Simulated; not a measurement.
# Structure of Ba₄Bi₃

Ba₄Bi₃, cubic, space group I4̄3d (No. 220); a = 10.682 Å. This is the relaxed structure, by r²SCAN.

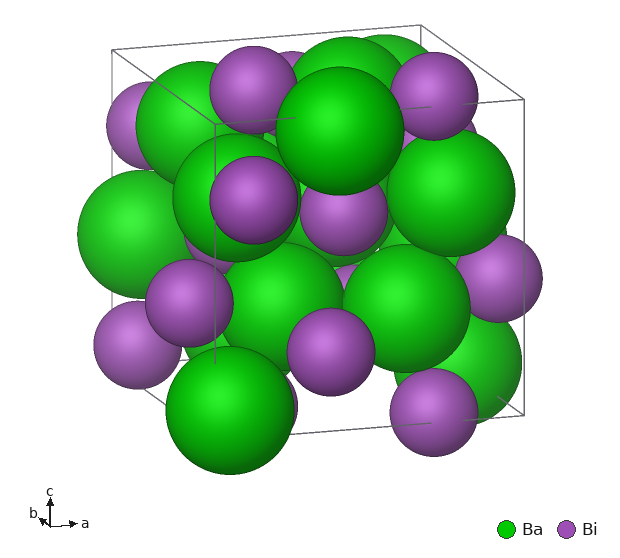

Balls are drawn so that nearest neighbours touch.

Around each Ba lie six Bi and five Ba, 3.57–4.63 Å away. Around each Bi lie eight Ba, four at 3.57 Å and four at 3.83 Å.

With 4 formula units in a cell of 1219.0 Å³ the density is 6.41 g/cm³. The structure is taken as given: this run doesn't tell whether it is the form that the compound takes at room conditions.

The run (cell relaxation, r2SCAN, Ba4Bi3, 14 atoms, k-mesh 5×5×5, cutoff 500 eV) took 4.1 min on 4 threads of Arm Neoverse N1, shared host.
